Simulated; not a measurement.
# Li₂S: projected density of states

Li₂S in the cubic space group Fm3̄m; a = 5.689 Å. Computed with PBE (a plane-wave cutoff of 420 eV and 8 × 8 × 8 k-points); the density of states was taken on 12 × 12 × 12 k-points. Zero is the top of the valence band. Much of the empty weight without a curve is what the projection leaves unassigned; the run counts them as Li 2p, though other empty shells have a part in them.

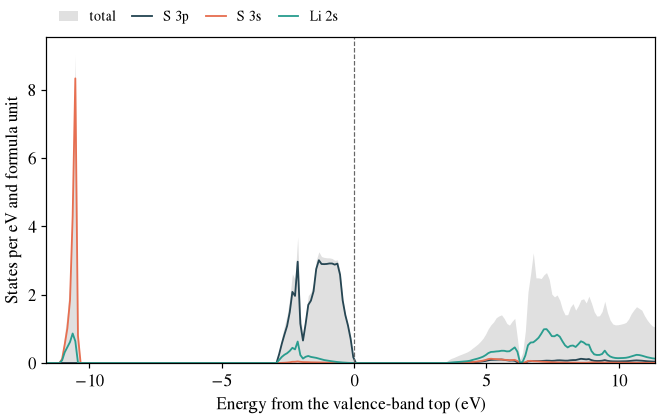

The uppermost 1 eV of the filled states is nearly all S 3p (96 %). The gap is 3.4 eV wide. Two groups of filled states stand apart in the plot, 7.6 eV from each other: 6 electrons per formula unit between −2.8 and 0.0 eV (S 3p leads) and 2 electrons per formula unit between −11.0 and −10.4 eV (S 3s leads). The highest peak of filled states in the plot, at about −10.5 eV, is mainly S 3s (86 %) with Li 2s (14 %).

PBE as a rule gives too small a gap.

Run time: 0.92 s on 4 threads of Intel Xeon Platinum 8559C (Emerald Rapids), shared host (SCF, fields at the nuclei and DOS, PBE, Li2S, 3 atoms, k-mesh 8×8×8, cutoff 420 eV, dense mesh 12×12×12).
